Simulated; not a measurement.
# Relaxation around a Ba vacancy in BaZrO₃

A Ba vacancy in BaZrO₃, a crystal with space group I4/mcm: charge state +1, in a supercell of 39 atoms whose total spin moment was set to 3 μB. The atoms were relaxed with PBEsol.

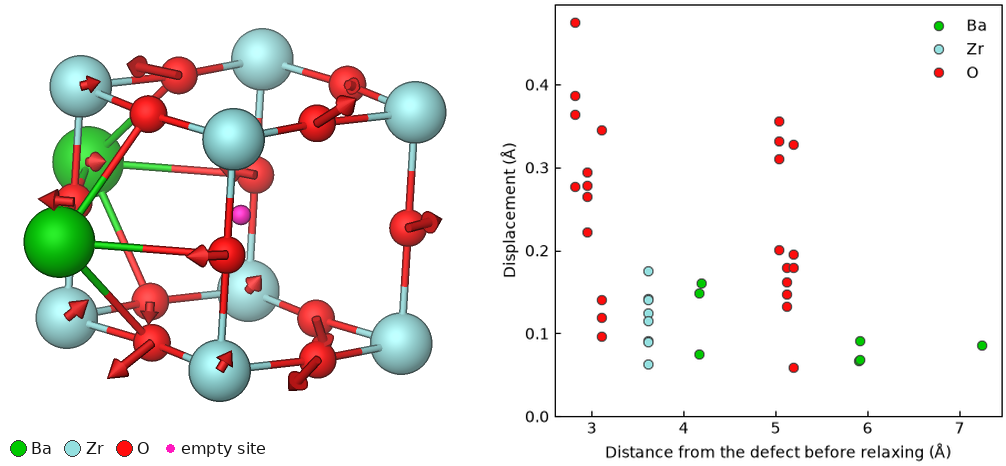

Left: the surroundings of the defect before relaxing, with arrows 3 times as long as the displacements. Right: how far each atom moves.

The nearest neighbours of the empty site are twelve O. Their distance from it grows from 2.96 to 3.14 Å on average. The largest displacement is 0.48 Å; beyond 4.2 Å, half the shortest distance between a defect and its periodic image, no atom moves by more than 0.36 Å.

Run time: 82 s on 4 threads of Arm Neoverse V2, shared host (relaxation of atoms, PBEsol, spin-polarised, Ba7Zr8O24, 39 atoms, charge +1, k-mesh 1×1×1, cutoff 420 eV).
